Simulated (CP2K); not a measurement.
# HF/aug-cc-pVTZ run of PH3 (SMILES P)

Aim: the energy change on altering one bond length of PH3 at HF/aug-cc-pVTZ, from 2 runs. 

The results are computed with CP2K 2026.2.

1 further run of the same task is left out (it didn't finish).

**What was measured.**

From NIST CCCBDB, for the gas: dipole moment 0.58 D.

The results are compared with them further down.

## 1. Starting point

The species is PH3 (4 atoms), meant as a singlet with charge 0. SMILES: `P`. The coordinates come from a PBE0-D4/def2-TZVP relaxation.

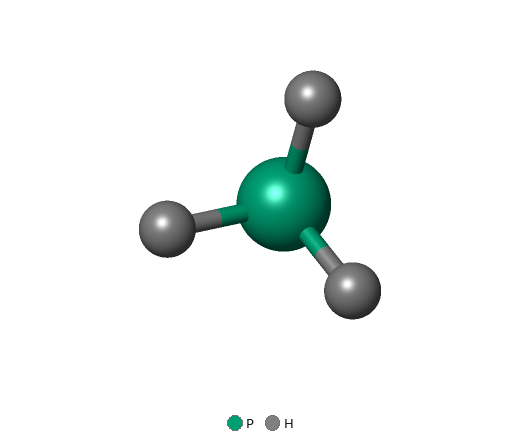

Viewed from a chosen angle; phosphorus teal, hydrogen grey.

## 2. The energy at HF/aug-cc-pVTZ

File molecule.inp:

```
&GLOBAL
   PROJECT_NAME molecule
   RUN_TYPE ENERGY
   PRINT_LEVEL MEDIUM
&END GLOBAL

&FORCE_EVAL
   METHOD Quickstep
   &DFT
      BASIS_SET_FILE_NAME ./aug_cc_pvtz.basis
      POTENTIAL_FILE_NAME POTENTIAL
      CHARGE 0
      MULTIPLICITY 1
      # Quickstep
      &QS
         METHOD GAPW
         EPS_DEFAULT 1.0E-10
      &END QS
      # real-space grids
      &MGRID
         CUTOFF 280
         REL_CUTOFF 50
         NGRIDS 4
      &END MGRID
      &POISSON
         PERIODIC NONE
         POISSON_SOLVER MULTIPOLE
      &END POISSON
      # SCF settings
      &SCF
         SCF_GUESS ATOMIC
         EPS_SCF 1.0E-06
         MAX_SCF 40
         &OT ON
            MINIMIZER CG
            PRECONDITIONER FULL_SINGLE_INVERSE
            LINESEARCH 3PNT
         &END OT
         &OUTER_SCF
            EPS_SCF 1.0E-06
            MAX_SCF 10
         &END OUTER_SCF
      &END SCF
      &XC
         &XC_FUNCTIONAL NONE
         &END XC_FUNCTIONAL
         # exact exchange
         &HF
            FRACTION 1
            &SCREENING
               EPS_SCHWARZ 1.0E-10
               SCREEN_ON_INITIAL_P F
            &END SCREENING
            &INTERACTION_POTENTIAL
               POTENTIAL_TYPE COULOMB
            &END INTERACTION_POTENTIAL
            &MEMORY
               MAX_MEMORY 1050
            &END MEMORY
         &END HF
      &END XC
      &PRINT
         &MOMENTS
            PERIODIC F
            REFERENCE COM
            MAX_MOMENT 1
         &END MOMENTS
         &MO_CUBES
            NLUMO 3
            NHOMO -1
            WRITE_CUBE F
         &END MO_CUBES
         &LOWDIN ON
         &END LOWDIN
         &HIRSHFELD OFF
         &END HIRSHFELD
         &MO_MOLDEN ON
            NDIGITS 8
            NLUMO 3
         &END MO_MOLDEN
      &END PRINT
   &END DFT
   # atoms, cell and kinds
   &SUBSYS
      &CELL
         ABC [angstrom] 10.2 10.3 10.3
         PERIODIC NONE
      &END CELL
      &COORD
         P      0.346000    -0.326500    -0.332800
         H      0.630900    -0.034000     1.027000
         H     -1.005500    -0.663000    -0.057200
         H      0.028700     1.023500    -0.636900
      &END COORD
      &TOPOLOGY
         &CENTER_COORDINATES
         &END CENTER_COORDINATES
      &END TOPOLOGY
      &KIND P
         BASIS_SET aug-cc-pVTZ
         POTENTIAL ALL
         LEBEDEV_GRID 194
         RADIAL_GRID 100
      &END KIND
      &KIND H
         BASIS_SET aug-cc-pVTZ
         POTENTIAL ALL
         LEBEDEV_GRID 194
         RADIAL_GRID 100
      &END KIND
   &END SUBSYS
&END FORCE_EVAL
```

The run is started by

```sh
$ OMP_NUM_THREADS=1 cp2k.psmp -i molecule.inp > molecule.out 2>&1
```

What it wrote (excerpt; [...] marks lines left out):

```text
CP2K| version string:                                       CP2K version 2026.2
[...]
 GLOBAL| Method name                                                        CP2K
[...]
 GLOBAL| Run type                                                         ENERGY
[...]
 DFT| Spin restricted Kohn-Sham (RKS) calculation                            RKS
 DFT| Multiplicity                                                             1
[...]
 DFT| Charge                                                                   0
[...]
 QS| Method:                                                                GAPW
[...]
 QS| Density cutoff [a.u.]:                                                140.0
[...]
 QS| Relative density cutoff [a.u.]:                                        25.0
[...]
                             - Atoms:                                          4
[...]
                             - Spherical basis functions:                    119
[...]
 Number of electrons:                                                         18
[...]
     1 OT CG       0.64E-01   14.5     1.14044353      -320.4086258415 -3.20E+02
[...]
     1 OT CG       0.64E-01    1.1     0.00000083      -342.4876573275 -1.42E-12
  *** SCF run converged in     1 steps ***
[...]
  Overlap energy of the core charge distribution:               0.00000025770792
  Self energy of the core charge distribution:               -151.83916175828861
  Core Hamiltonian energy:                                   -192.35046830027181
  Hartree energy:                                              32.96764642057929
  Exchange-correlation energy:                                  0.00000000000000
  Hartree-Fock Exchange energy:                               -23.67624813035506
[...]
                     Mulliken Population Analysis
 #  Atom  Element  Kind  Atomic population                           Net charge
       1     P        1         15.254082                             -0.254082
       2     H        2          0.915344                              0.084656
       3     H        2          0.915241                              0.084759
       4     H        2          0.915334                              0.084666
 # Total charge                             18.000000                 -0.000000
[...]
  Dipole moment [Debye]
    X= -0.4129020E+00 Y=  0.3891185E+00 Z=  0.3964731E+00  Total=      0.6921649
[...]
 HOMO - LUMO gap [eV] :   11.399363
 ENERGY| Total FORCE_EVAL ( QS ) energy [hartree]           -342.487657327507804
[...]
```

It took 3.1 min on 1 thread of Arm Neoverse V1, shared host; peak memory 0.72 GiB.

## 3. The distorted shape, same level

File molecule.xyz:

```xyz
4

P      0.504648    -1.001493    -0.180752
H      0.789548    -0.708993     1.179048
H     -0.846852    -1.337993     0.094848
H      0.028700     1.023500    -0.636900
```

File mol.inp:

```
&GLOBAL
    PROJECT_NAME mol
    RUN_TYPE ENERGY
    PRINT_LEVEL MEDIUM
&END GLOBAL

&FORCE_EVAL
    METHOD Quickstep
    &DFT
        BASIS_SET_FILE_NAME ./aug_cc_pvtz.basis
        POTENTIAL_FILE_NAME POTENTIAL
        CHARGE 0
        MULTIPLICITY 1
        ! Quickstep
        &QS
            METHOD GAPW
            EPS_DEFAULT 1.0E-10
        &END QS
        &MGRID
            CUTOFF 280
            REL_CUTOFF 50
            NGRIDS 4
        &END MGRID
        &POISSON
            PERIODIC NONE
            POISSON_SOLVER MULTIPOLE
        &END POISSON
        &SCF
            SCF_GUESS ATOMIC
            EPS_SCF 1.0E-07
            MAX_SCF 80
            ADDED_MOS 10
            &DIAGONALIZATION
                ALGORITHM STANDARD
            &END DIAGONALIZATION
            &MIXING
                METHOD DIRECT_P_MIXING
                ALPHA 0.4
            &END MIXING
        &END SCF
        ! exchange and correlation
        &XC
            &XC_FUNCTIONAL NONE
            &END XC_FUNCTIONAL
            &HF
                FRACTION 1
                &SCREENING
                    EPS_SCHWARZ 1.0E-10
                    SCREEN_ON_INITIAL_P F
                &END SCREENING
                &INTERACTION_POTENTIAL
                    POTENTIAL_TYPE COULOMB
                &END INTERACTION_POTENTIAL
                &MEMORY
                    MAX_MEMORY 1050
                &END MEMORY
            &END HF
        &END XC
        ! extra output
        &PRINT
            &MOMENTS
                PERIODIC F
                REFERENCE COM
                MAX_MOMENT 1
            &END MOMENTS
            &MO ON
                ENERGIES T
                OCCUPATION_NUMBERS T
                NDIGITS 6
                &EACH
                    QS_SCF 0
                &END EACH
                ADD_LAST NUMERIC
            &END MO
            &LOWDIN ON
            &END LOWDIN
            &HIRSHFELD OFF
            &END HIRSHFELD
        &END PRINT
    &END DFT
    &SUBSYS
        &CELL
            ABC [angstrom] 10.2 11 10.4
            PERIODIC NONE
        &END CELL
        &TOPOLOGY
            COORD_FILE_NAME molecule.xyz
            COORD_FILE_FORMAT XYZ
            &CENTER_COORDINATES
            &END CENTER_COORDINATES
        &END TOPOLOGY
        &KIND P
            BASIS_SET aug-cc-pVTZ
            POTENTIAL ALL
            LEBEDEV_GRID 194
            RADIAL_GRID 100
        &END KIND
        &KIND H
            BASIS_SET aug-cc-pVTZ
            POTENTIAL ALL
            LEBEDEV_GRID 194
            RADIAL_GRID 100
        &END KIND
    &END SUBSYS
&END FORCE_EVAL
```

The run is started by

```sh
$ OMP_NUM_THREADS=1 cp2k.psmp -i mol.inp > mol.out 2>&1
```

What it wrote (excerpt; [...] marks lines left out):

```text
CP2K| version string:                                       CP2K version 2026.2
[...]
 GLOBAL| Method name                                                        CP2K
[...]
 GLOBAL| Run type                                                         ENERGY
[...]
 DFT| Spin restricted Kohn-Sham (RKS) calculation                            RKS
 DFT| Multiplicity                                                             1
[...]
 DFT| Charge                                                                   0
[...]
 QS| Method:                                                                GAPW
[...]
 QS| Density cutoff [a.u.]:                                                140.0
[...]
 QS| Relative density cutoff [a.u.]:                                        25.0
[...]
                             - Atoms:                                          4
[...]
                             - Spherical basis functions:                    119
[...]
 Number of electrons:                                                         18
[...]
     1 P_Mix/Diag. 0.40E+00   14.1     0.85564294      -342.1805272393 -3.42E+02
[...]
    17 DIIS/Diag.  0.31E-07    0.6     0.00000003      -342.4026848047  6.82E-13
  *** SCF run converged in    17 steps ***
[...]
  Overlap energy of the core charge distribution:               0.00000017175512
  Self energy of the core charge distribution:               -151.83916175828861
  Core Hamiltonian energy:                                   -192.61779008004683
  Hartree energy:                                              33.22207822964997
  Exchange-correlation energy:                                  0.00000000000000
  Hartree-Fock Exchange energy:                               -23.52721493537022
[...]
                     Mulliken Population Analysis
 #  Atom  Element  Kind  Atomic population                           Net charge
       1     P        1         15.115023                             -0.115023
       2     H        2          0.907675                              0.092325
       3     H        2          0.907657                              0.092343
       4     H        2          1.069645                             -0.069645
 # Total charge                             18.000000                 -0.000000
[...]
  Dipole moment [Debye]
    X= -0.1988082E+00 Y= -0.8353554E+00 Z=  0.7839452E+00  Total=      1.1627181
 ENERGY| Total FORCE_EVAL ( QS ) energy [hartree]           -342.402684804712067
[...]
```

Run time: 25 s. Hardware: 1 thread of Arm Neoverse V1, shared host; peak memory 0.76 GiB.

## 4. What came out

Level: HF/aug-cc-pVTZ.

| quantity | value |
| --- | --- |
| first shape: total energy | -342.48766 Eh |
| first shape: dipole moment | 0.69 D |
| first shape: HOMO energy | -10.58 eV |
| first shape: LUMO energy | 0.82 eV |
| first shape: HOMO–LUMO gap | 11.40 eV |
| distorted shape: total energy | -342.40268 Eh |
| distorted shape: dipole moment | 1.16 D |
| distorted shape: HOMO energy | -10.21 eV |
| distorted shape: LUMO energy | 0.46 eV |
| distorted shape: HOMO–LUMO gap | 10.67 eV |
| energy change with the P1–H4 bond stretched from 1.420 to 2.130 Å | 2.312 eV |

**Reading.** With the P1–H4 bond stretched from 1.420 to 2.130 Å the energy rises by 2.31 eV (223 kJ/mol). The first shape isn't relaxed at this level, so the change isn't measured from a minimum. Experiment gives 0.58 D for the dipole moment (NIST CCCBDB), so the computed value is 0.11 D (19 %) too high.
